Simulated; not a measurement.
# BBrH4N2: single points with varied inputs, part 2 of 2

Gaussian basis; the settings change from run to run. The steps go on from the part before.

## (7) B3LYP5/aug-pcseg-2

This run has atoms shaken by 0.08 Å.

The input, in.yaml:

```yaml
crystal:
  periodic: [false, false, false]
  atoms:
    - {symbol: N, position_ang: [-0.037009, 1.247097, 0.046133]}
    - {symbol: B, position_ang: [-0.222702, -0.117772, -0.238004]}
    - {symbol: N, position_ang: [0.511648, -1.156322, 0.269096]}
    - {symbol: Br, position_ang: [-1.601780, -0.697514, -1.557666]}
    - {symbol: H, position_ang: [-0.803408, 2.054550, -0.454395]}
    - {symbol: H, position_ang: [0.476071, 1.554180, 0.573361]}
    - {symbol: H, position_ang: [0.500934, -2.080791, 0.142586]}
    - {symbol: H, position_ang: [1.218839, -0.880724, 1.164252]}
basis:
  gaussian: {orbitals: aug-pcseg-2}
hamiltonian: {xc: {name: B3LYP5}}
```

On the command line:

```sh
$ dft run in.yaml --threads 2 --pin off --events-out ev --progress --plain --max-ram 32768MiB --backend cpu
```

The program printed:

```text
Functional definition: B3LYP5
  name "B3LYP5"
  cite "Stephens, Devlin, Chabalowski & Frisch, J. Phys. Chem. 98, 11623 (1994) doi:10.1021/j100096a001"
  cite "Becke, Phys. Rev. A 38, 3098 (1988) doi:10.1103/PhysRevA.38.3098"
  cite "Lee, Yang & Parr, Phys. Rev. B 37, 785 (1988) doi:10.1103/PhysRevB.37.785"
  cite "Vosko, Wilk & Nusair, Can. J. Phys. 58, 1200 (1980) doi:10.1139/p80-159"
  parameter a0 = 0.2
  parameter ax = 0.72
  parameter ac = 0.81
  exchange = (1 - a0 - ax)*slater_x + ax*b88_x + a0*exact_x
  correlation = (1 - ac)*vwn5_c + ac*lyp_c
1253 factors; their error is unknown
mean field evaluation 1: about -73749.3458 eV, gradient 9.3e1 eV
mean field evaluation 2: about -73680.5637 eV, gradient 1.6e2 eV
mean field evaluation 4: about -73765.4378 eV, gradient 1.6e1 eV
mean field evaluation 8: about -73765.9743 eV, gradient 1.0e-1 eV
mean field evaluation 16: about -73766.2678 eV, gradient 2.2e-4 eV
mean field -73766.26783782 eV, -2710.8603424676 hartree, gradient 2.6e-5 eV, S^2 0.000000; 0 other end points of the search recorded, 0 dependent functions left out
reference -73766.26812630 eV, -2710.8603530690 hartree; 29, 29 occupied and 260, 260 virtual orbitals, 1253 factors
Total energy: -73766.26812630 eV, -2710.8603530690 hartree
```

It took 9.5 s on 2 threads, shared host; peak memory 0.65 GiB.

## (8) CAM-B3LYP/STO-3G

Set apart from the defaults: a point charge of 0.50 e beside it, D4 dispersion, high accuracy.

The input, in.yaml:

```yaml
crystal:
  periodic: [false, false, false]
  atoms:
    - {symbol: N, position_ang: [-0.115343, 1.262087, 0.002810]}
    - {symbol: B, position_ang: [-0.239010, -0.111357, -0.247669]}
    - {symbol: N, position_ang: [0.529987, -1.113496, 0.359575]}
    - {symbol: Br, position_ang: [-1.589434, -0.673124, -1.545588]}
    - {symbol: H, position_ang: [-0.691151, 1.940967, -0.458810]}
    - {symbol: H, position_ang: [0.547132, 1.649307, 0.650993]}
    - {symbol: H, position_ang: [0.402690, -2.084843, 0.145551]}
    - {symbol: H, position_ang: [1.247328, -0.926742, 1.037436]}
basis:
  gaussian: {orbitals: STO-3G, point_charges: [{charge: 0.50, position_ang: [5.796, 0.306, 0.500]}]}
hamiltonian: {xc: {name: CAM-B3LYP}, dispersion: d4}
accuracy: high
output: {forces: true}
```

Launched as before.

The program printed:

```text
Functional definition: CAM-B3LYP
  name "CAM-B3LYP"
  cite "Yanai, Tew & Handy, Chem. Phys. Lett. 393, 51 (2004) doi:10.1016/j.cplett.2004.06.011"
  cite "Iikura, Tsuneda, Yanai & Hirao, J. Chem. Phys. 115, 3540 (2001) doi:10.1063/1.1383587"
  cite "Becke, Phys. Rev. A 38, 3098 (1988) doi:10.1103/PhysRevA.38.3098"
  cite "Lee, Yang & Parr, Phys. Rev. B 37, 785 (1988) doi:10.1103/PhysRevB.37.785"
  cite "Vosko, Wilk & Nusair, Can. J. Phys. 58, 1200 (1980) doi:10.1139/p80-159"
  parameter alpha = 0.19
  parameter beta = 0.46
  parameter omega = 0.33/bohr
  parameter ac = 0.81
  # Exact exchange under (alpha + beta erf(omega r))/r, Becke's under what is left of 1/r.
  exchange = (1 - alpha - beta)*b88_x + beta*b88_x_sr(omega) + alpha*exact_x + beta*exact_x_lr(omega)
  correlation = (1 - ac)*vwn5_c + ac*lyp_c
629 factors; integrals over basis functions are off by at most 1.3e-8 eV
222 factors; integrals over basis functions are off by at most 1.2e-9 eV
mean field evaluation 1: about -72955.2912 eV, gradient 2.0e1 eV
mean field evaluation 2: about -72956.1207 eV, gradient 1.4e1 eV
mean field evaluation 4: about -72956.6307 eV, gradient 1.2e-1 eV
mean field evaluation 8: about -72956.5932 eV, gradient 4.6e-3 eV
mean field evaluation 16: about -72956.5932 eV, gradient 1.1e-8 eV
mean field -72956.59315920 eV, -2681.1053468456 hartree, gradient 1.2e-8 eV, S^2 0.000000; 0 other end points of the search recorded, 0 dependent functions left out
the calculation of the forces begins
reference -72956.59317526 eV, -2681.1053474360 hartree; 29, 29 occupied and 8, 8 virtual orbitals, 629 factors
Total energy: -72956.72160681 eV, -2681.1100672083 hartree
Atom 0 at    -0.115343     1.262087     0.002810 Å, force     0.153704    -1.714347    -0.163572 eV/Å
Atom 1 at    -0.239010    -0.111357    -0.247669 Å, force    -1.238249    -0.412138    -1.071017 eV/Å
Atom 2 at     0.529987    -1.113496     0.359575 Å, force    -0.630298     1.366354    -0.626502 eV/Å
Atom 3 at    -1.589434    -0.673124    -1.545588 Å, force     0.729459     0.290766     0.677630 eV/Å
Atom 4 at    -0.691151     1.940967    -0.458810 Å, force    -0.890588     1.132169    -0.672198 eV/Å
Atom 5 at     0.547132     1.649307     0.650993 Å, force     0.957411     0.705414     1.021990 eV/Å
Atom 6 at     0.402690    -2.084843     0.145551 Å, force    -0.173103    -1.553728    -0.259893 eV/Å
Atom 7 at     1.247328    -0.926742     1.037436 Å, force     1.071916     0.185665     1.108351 eV/Å
Dipole moment:     0.410207     0.181966     0.399847 e Å
```

It took 2.9 s on 2 threads, shared host.

Largest force 1.729 eV/Å, dipole 2.89 D.

## (9) MP2/def2-TZVP

Set apart from the defaults: the search for lower states set to off.

in.yaml, as its differences from that of step 8:

```diff
@@ -12,5 +12,5 @@
 basis:
-  gaussian: {orbitals: STO-3G, point_charges: [{charge: 0.50, position_ang: [5.796, 0.306, 0.500]}]}
-hamiltonian: {xc: {name: CAM-B3LYP}, dispersion: d4}
-accuracy: high
-output: {forces: true}
+  gaussian: {orbitals: def2-TZVP}
+hamiltonian: {xc: {name: HF}}
+correlation: {method: mp2}
+scf: {lower_state_search: off}
```

Launched as before.

The program printed:

```text
Functional definition: HF
  name "HF"
  cite "Fock, Z. Phys. 61, 126 (1930) doi:10.1007/BF01340294"
  parent pbe
  exchange = exact_x
  correlation = 0
these checks for a lower state are left out or cut short: stability, starts, cluster_reference, orbital_swaps, neighbouring_geometries, increment
1126 factors; integrals over basis functions are off by at most 1.1e-3 eV
mean field evaluation 1: about -73698.7180 eV, gradient 4.3e1 eV
mean field evaluation 2: about -73698.8458 eV, gradient 4.3e1 eV
mean field evaluation 4: about -73702.5868 eV, gradient 3.0e0 eV
mean field evaluation 8: about -73702.6247 eV, gradient 2.3e-1 eV
mean field -73702.62492027 eV, -2708.5215083865 hartree, gradient 1.3e-6 eV, S^2 0.000000; 0 other end points of the search recorded, 0 dependent functions left out
12 core orbitals not correlated: weight in the atoms' cores, before any rotation towards them, 1.000 or more for the frozen orbitals, at most 0.000 for the correlated occupied ones
reference -73702.62492027 eV, -2708.5215083865 hartree; 17, 17 occupied and 136, 136 virtual orbitals, 1126 factors
second order -21.46501375 eV of doubles, -0.00000000 eV of singles
Total energy: -73724.08993402 eV, -2709.3103330922 hartree
Checks for a lower state left out: stability, starts, cluster_reference, orbital_swaps, neighbouring_geometries, increment
```

Wall time 2.8 s (2 threads, shared host).

## (10) B3LYP/def2-TZVP

Set apart from the defaults: density fitting with def2-universal-jkfit, finite nuclei, D3(BJ) with three-body dispersion.

in.yaml, as its differences from that of step 9:

```diff
@@ -12,5 +12,3 @@
 basis:
-  gaussian: {orbitals: def2-TZVP}
-hamiltonian: {xc: {name: HF}}
-correlation: {method: mp2}
-scf: {lower_state_search: off}
+  gaussian: {orbitals: def2-TZVP, fitting: {mean_field: def2-universal-jkfit}, nuclear_model: gaussian}
+hamiltonian: {xc: {name: B3LYP}, dispersion: d3bjatm}
```

Same command.

The program printed:

```text
Functional definition: B3LYP
  name "B3LYP"
  cite "Stephens, Devlin, Chabalowski & Frisch, J. Phys. Chem. 98, 11623 (1994) doi:10.1021/j100096a001"
  cite "Becke, Phys. Rev. A 38, 3098 (1988) doi:10.1103/PhysRevA.38.3098"
  cite "Lee, Yang & Parr, Phys. Rev. B 37, 785 (1988) doi:10.1103/PhysRevB.37.785"
  cite "Vosko, Wilk & Nusair, Can. J. Phys. 58, 1200 (1980) doi:10.1139/p80-159"
  parameter a0 = 0.2
  parameter ax = 0.72
  parameter ac = 0.81
  exchange = (1 - a0 - ax)*slater_x + ax*b88_x + a0*exact_x
  correlation = (1 - ac)*vwn_rpa_c + ac*lyp_c
567 factors; integrals over basis functions are off by at most 4.0e-1 eV
mean field evaluation 1: about -73760.6821 eV, gradient 8.4e1 eV
mean field evaluation 2: about -73743.9548 eV, gradient 1.2e2 eV
mean field evaluation 4: about -73773.5225 eV, gradient 4.5e0 eV
mean field evaluation 8: about -73773.5615 eV, gradient 6.9e-2 eV
mean field -73773.56153896 eV, -2711.1283810408 hartree, gradient 3.1e-5 eV, S^2 0.000000; 0 other end points of the search recorded, 0 dependent functions left out
reference -73773.56177304 eV, -2711.1283896431 hartree; 29, 29 occupied and 136, 136 virtual orbitals, 567 factors
Total energy: -73773.83806799 eV, -2711.1385432953 hartree
```

It took 2.7 s on 2 threads, shared host.

## (11) The runs in one table

| level | charge | multiplicity | geometry | functions | energy (eV) | time |
| --- | --- | --- | --- | --- | --- | --- |
| B97M-V/aug-cc-pVDZ | 0 | 1 | relaxed | 141 | -73758.475 | 11 s |
| wB97M-V/pcseg-2 | 0 | 3 | relaxed | 189 | -73761.918 | 2.1 min |
| wB97X-V/aug-pcseg-2 | 0 | 1 | relaxed | 289 | -73766.705 | 24 s |
| BHLYP/aug-pcseg-2 | -1 | 2 | relaxed | 289 | -73771.465 | 2 min |
| B3LYP/cc-pVTZ | 0 | 1 | relaxed | 189 | -73775.107 | 3.8 s |
| B3LYP5/aug-pcseg-2 | 0 | 1 | shaken | 289 | -73766.268 | 9.5 s |
| CAM-B3LYP/STO-3G | 0 | 1 | relaxed, point charge | 37 | -72956.722 | 2.9 s |
| MP2/def2-TZVP | 0 | 1 | relaxed | 165 | -73724.090 | 2.8 s |
| B3LYP/def2-TZVP | 0 | 1 | relaxed | 165 | -73773.838 | 2.7 s |

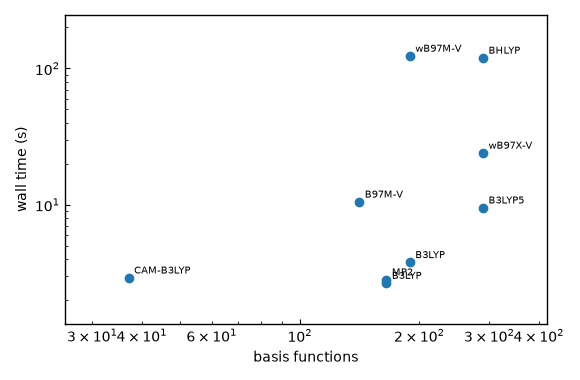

Wall time against the number of basis functions (shared host).

## (12) Summary of results

What follows sums up all 2 parts.

| quantity | value |
| --- | --- |
| runs | 9 |
| quickest | B3LYP/def2-TZVP, 2.7 s |
| slowest | wB97M-V/pcseg-2, 2.1 min |
| spread of total energies, same state and geometry | 51.0 eV |

**Reading.** wB97M-V/pcseg-2 took 46 times as long as B3LYP/def2-TZVP. The jobs differ in tasks and options as well as level. The totals spread over 51 eV; they can't be compared across methods or bases. At the PBE0-D4/def2-TZVP geometry and in the same state, runs without warnings or point charges leave forces up to 0.08 eV/Å (B97M-V/aug-cc-pVDZ).
